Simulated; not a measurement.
# GaN (F-43m): H_i (bond centre, by N), q = −1, part 2 of 2

Wanted: the geometry of H_i (bond centre, by N) at charge −1 in GaN (F-43m), and the states that it brings. We take a cell of 54 host atoms with 1 H put in.

Plane-wave PAW DFT, r2SCAN; relaxation and single points of a defect supercell at fixed charge in a uniform background.

So far: Starting point; Relaxing the atoms, r2SCAN.

## 3. Levels and charges at this geometry

Level of this step: plane-wave PAW DFT, r2SCAN; single point of a charged defect supercell on the structure relaxed with r2SCAN.

This run also reports how far each state near the gap is spread.

The input, qm1.point/input.yaml:

```yaml
crystal:
  checkpoint: "../qm1.relax.run"
  host: checkpoint
total_charge: -1
basis:
  ecutwfc: 500
  xc_grid: 2
hamiltonian:
  xc: r2scan
kpoints:
  mp_grid: { grid: [2, 2, 2], shift: [0.5, 0.5, 0.5] }
scf:
  occupations: { method: fixed }
  max_iter: 80
output:
  forces: true
  eigenvalues: true
  charged_corrections:
    epsilon: 6.01
    static_epsilon: 10.56
    defect_position: [0.375, 0.541667, 0.375]
  eigenstates: { localisation: true }
  populations: true
  band_densities: [{ bands: [v1, v1] }, { bands: [c1, c1] }]
  write_density: true
  write_potential: true
  volumetric_format: npy
  elf: true
checkpoint:
  read: "../qm1.relax.run"
  write: "../qm1.point.run"
  compress: false
  write_wavefunctions: false
  write_every: 100000
```

Command:

```sh
> dft run input.yaml --threads 4 --pin off --max-ram 7536MiB --backend cpu --events-out ev --progress --plain --runs-dir out
```

Numbers of over 12 decimals in the logs are rounded to 6 here.

The log of the run:

```text
[...]
crystal.checkpoint: the structure is that of <dir>, a `relax` run, at its step 9: its result, under r2scan at a charge of -1 e; 55 atoms read, 0 with a starting moment; crystal.structure_sha256 for this input is
[...]
Crystal: 55 atoms, lattice volume = 614.323 Å³
Basis set: ecut = 500 eV, 15593 PW (Γ), exchange–correlation on 144×144×144 points (8 copies of the dense FFT grid, shifted against one another)
Bands: 299, of which v1, the nominal top of the filled ones, is band 244 counted from 1 (243 counted from 0)
Symmetry: 1 space group operations
[...]
k-points: 4 of 8 (time reversal used)
[...]
Stability of the state it starts from, as read at its close in the unpolarized treatment: not read negative (Ritz values of 1 − χ₀K, real part plus size of imaginary part, from 1.1 to 1.5, by its mixing steps under no symmetry)
[...]
SCF iter   1: F=—  HF=-112761.971524 eV  |F-HF|=—  |Δ(HF+E_count)|=         —  Δρ=9.83e-7  dr2=7.96e-9  dr2_τ=1.17e-9  ethr=5.16e-12  ⟨swp⟩=3.0  Hψ=2943  notcnv=0
[...]
SCF iter   2: F=-112761.971524 eV  HF=-112761.971524 eV  |F-HF|=9.90e-10  |Δ(HF+E_count)|=   1.50e-9  Δρ=6.50e-7  dr2=3.64e-9  dr2_τ=5.96e-11  ethr=1.63e-12  ⟨swp⟩=7.0  Hψ=5675  notcnv=0
SCF 1 converged in 2 iterations: F = -112761.971524 eV  dr2 = 3.64e-9
[...]
SCF converged after 2 iterations
Free energy (F): -112761.971524 eV
[...]
Internal energy: -112761.971524 eV  (E = F + TS)
E sigma→0 (E₀):  -112761.971524 eV
Fermi energy:    12.809513 eV
[...]
--- Forces (eV/Å), atoms counted from 1 ---
  atom   1  Ga    -0.00091811     0.00079733     0.00045159
  atom   2  N     -0.00225795     0.00093144     0.00003950
  [... 13 atoms left out ...]
  atom  16  N     -0.00026458     0.00067411     0.00092674
  atom  17  Ga     0.00156863    -0.00046215     0.00000112
  [... 9 atoms left out ...]
  atom  27  Ga     0.00465878    -0.00318458    -0.00120086
  atom  28  N     -0.01578873     0.00474514     0.01858629
  atom  29  Ga     0.00554448    -0.00473171     0.00032074
  [... 2 atoms left out ...]
  atom  32  N      0.00102246    -0.00241362     0.00135351
  atom  33  Ga     0.00305076    -0.00077005    -0.00593996
  atom  34  N      0.00166804    -0.00095252     0.00042853
  [... 10 atoms left out ...]
  atom  45  Ga    -0.00193816     0.00325267    -0.00248319
  [... 9 atoms left out ...]
  atom  55  H      0.00114141    -0.00086479    -0.00210982
  max |Σ_I F_I| component: 2.10e-3 eV/Å
--- Charged-cell corrections in eV (Makov–Payne, q = -1.000 e, ε = 6.010 of the electrons, 10.560 with the ions) ---
[...]
E_corr1          = +0.407025  (monopole, q²α_M/2εL)
  F Makov-Payne    = n/a  (the rows are of the electrons' constant alone; dft place-levels tells what screens the charge)
[...]
--- Band table (eV) ---
[...]
[... further k-points left out ...]
--- Löwdin populations: 55 sites ---
  site symbol       q [e]
     0     Ga     12.2082
     1      N      5.7825
  [... 13 atoms left out ...]
    15      N      5.7800
    16     Ga     12.2056
  [... 9 atoms left out ...]
    26     Ga     12.1996
    27      N      5.7895
    28     Ga     12.2021
  [... 2 atoms left out ...]
    31      N      5.7803
    32     Ga     12.5737
    33      N      5.7800
  [... 10 atoms left out ...]
    44     Ga     12.2025
  [... 9 atoms left out ...]
    54      H      0.7974
  spilling = 0.002289 (of n_electrons = 488.000000)
--- Band densities, each state counted as filled ---
  window                                       electrons  max residual (eV)  cut levels
  bands: [v1, v1]                               2.000000             1.1e-9           0
  bands: [c1, c1]                               2.000000             2.6e-5           0
```

Run time: 56 s. Hardware: 4 threads of Arm Neoverse V1, shared host; peak memory 4.3 GiB.

States next to the filling edge at the first k-point, on the run's own zero (eigenstates.tsv). The participation number counts the atoms that a state is spread over, of 55; bands count from 0.

| spin | band | energy (eV) | occupation | participation | largest share on | share |
| --- | --- | --- | --- | --- | --- | --- |
| both | 238 | 8.751 | 2.00 | 29.8 | N24 | 0.07 |
| both | 239 | 8.948 | 2.00 | 35.6 | N40 | 0.05 |
| both | 240 | 8.951 | 2.00 | 33.3 | N22 | 0.07 |
| both | 241 | 9.366 | 2.00 | 35.3 | N54 | 0.04 |
| both | 242 | 9.399 | 2.00 | 34.8 | N24 | 0.04 |
| both | 243 | 12.093 | 2.00 | 36.7 | H55 | 0.07 |
| both | 244 | 12.924 | 0.00 | 14.7 | Ga33 | 0.16 |
| both | 245 | 13.921 | 0.00 | 51.7 | Ga27 | 0.03 |
| both | 246 | 14.071 | 0.00 | 49.7 | Ga33 | 0.04 |
| both | 247 | 14.099 | 0.00 | 49.8 | Ga7 | 0.03 |
| both | 248 | 14.213 | 0.00 | 48.4 | Ga5 | 0.03 |

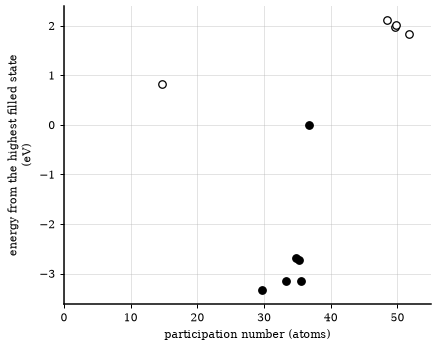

States next to the filling edge at the first k-point: energy against spread. Filled marks are occupied, open marks empty.

Under r2SCAN at the first k-point of a 2×2×2 shifted mesh, the highest filled state is spread over 37 of 55 atoms, and the lowest empty one, 0.83 eV above it, is spread over 15 of 55 atoms.

Löwdin populations of the atoms near the centre, and their excess over far atoms of the same element, which can also hold differences between inequivalent host sites (the log counts sites from 0):

| atom | distance from the centre (Å) | electrons | excess |
| --- | --- | --- | --- |
| H55 | 0.52 | 0.797 | - |
| Ga33 | 1.19 | 12.574 | 0.364 |
| N28 | 1.57 | 5.789 | 0.007 |
| Ga45 | 2.54 | 12.203 | -0.008 |
| Ga29 | 2.54 | 12.202 | -0.008 |
| Ga27 | 2.55 | 12.200 | -0.011 |
| N16 | 2.56 | 5.780 | -0.002 |
| N32 | 2.56 | 5.780 | -0.002 |

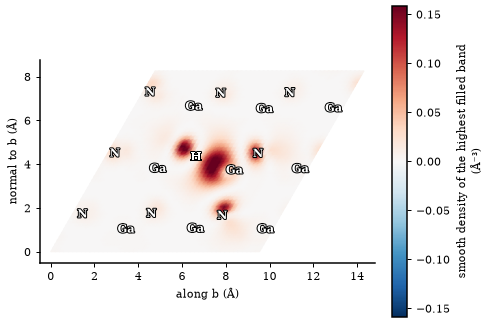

Smooth density of the highest filled band in the bc plane at fractional x = 0.375, through the centre, with atoms of Ga and N and H within 0.45 Å of it.

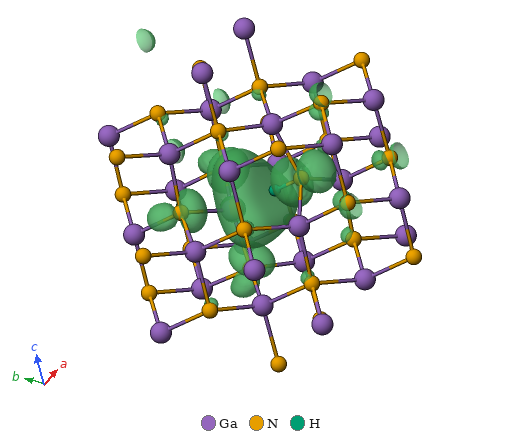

Surfaces of smooth density of the highest filled band = ±0.02 Å⁻³, which hold about 50 % of the integral of its size. The two colours are the two signs. Atoms within 5.5 Å of the centre are drawn.

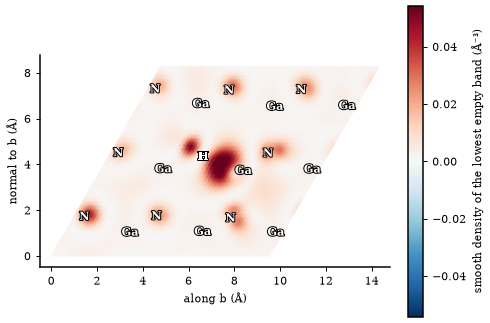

Smooth density of the lowest empty band in the bc plane at fractional x = 0.375, through the centre, with atoms of Ga and N and H within 0.45 Å of it.

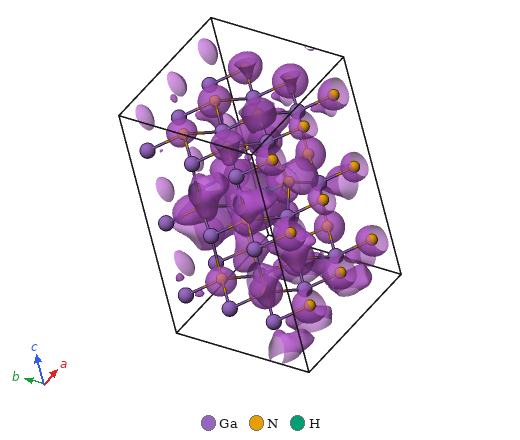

Surfaces of smooth density of the lowest empty band = ±0.0057 Å⁻³, which hold about 50 % of the integral of its size. The two colours are the two signs.

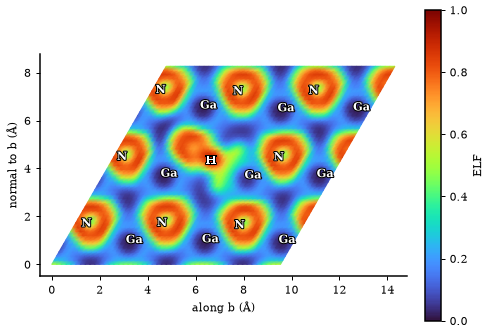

ELF in the bc plane at fractional x = 0.375, through the centre, with atoms of Ga and N and H within 0.45 Å of it. It is the smooth field of the valence electrons, not physical close to the nuclei.

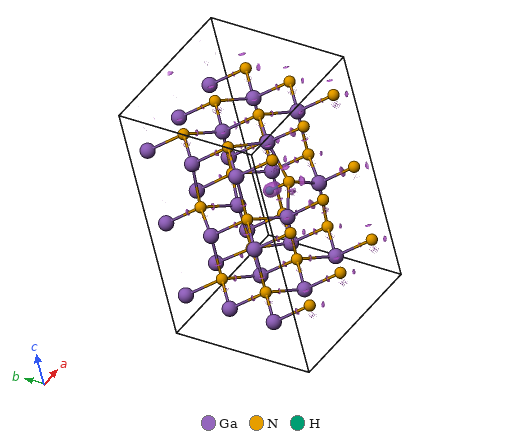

Surface of ELF = 0.85.

From the caveats of place-levels on the r2SCAN run of this state at a 2×2×2 shifted mesh, each cut to its opening words:

- charge −1: it parts from the run at its places by a charge that spreads by about 1.8 Å along one vector (1.3 Å or more is wide), by its potential at epsilon 6.01, taken [...]
- charge −1: a band-filling correction moves a carrier to the host's band edge, which changes its energy by -1.796 eV
- charge −1: the far atoms show a dipole or second moment of the defect's charge, for which the correction takes or leaves out 0.087 eV: further moments aren't read, and [...]
- charge −1: its displacements don't fall off away from the defect: farther atoms stand 0.02 Å off the host's places

## 4. Results

| Quantity | Value |
| --- | --- |
| charge | −1 |
| total moment | none, the run has no spin polarisation |
| energy gained in the first finished relaxation of this state as set up | 11.25 eV, from the start as set up |
| largest displacement from the places given at the start | 0.59 Å |
| neighbours of H55 | N 1.05, Ga 1.71, Ga 2.23, Ga 2.23, Ga 2.23, N 2.93, N 2.94, N 2.94 Å |
| highest filled state at the first k-point | spread over 37 of 55 atoms |
| lowest empty state at the first k-point | 0.83 eV above it, spread over 15 of 55 atoms |

At charge −1 the cell relaxes by 11.25 eV from its start (a figure that depends in part on that start) in its first finished relaxation; after the last one (r2SCAN) atoms stand up to 0.59 Å from the places given at the start; at the first k-point the highest filled state is spread over 37 of 55 atoms and the lowest empty one lies 0.83 eV above it. place-levels (r2SCAN) holds charge −1 at 0 μB (lowest) and 2 μB (0.15 eV over the lowest), and puts (0/−1) at 2.17 eV (with band filling) (no change of the lowest state) above the valence top, with a gap of 2.17 eV. The energy fell by 11.250 eV from the randomly displaced start; against the sites as typed, N28 ends farthest off, by 0.59 Å, once the mean shift is taken out. Against a neutral run at the same places, place-levels reads the difference in charge as wide (1.78 Å where it is widest against the cell, wide from 1.35 Å); the carrier so read can be that of either run. Under r2SCAN at a 2×2×2 shifted mesh, the place-levels run that reads this state adds a band-filling term of -1.80 eV, which it does where it finds carriers beyond a band edge of the host. What this leaves open: r2SCAN makes the gap too small and tends to spread out bound carriers.

[Logs are printed without paths, hosts, clocks, repeated set-up lines and the standing remarks that a program may print on its own settings, such as how far it seeks lower states.]

[Hosts, paths, dates, database ids (printed as entryN), source tags and the programs' standing remarks are cut or masked in the printed files.]

[A defect's name tells the site on which it was built; relaxed atoms can leave that site.]

[For some hosts the program warned that the k-mesh of the response run may be too coarse for force constants and the static dielectric constant; such warnings are not shown here.]
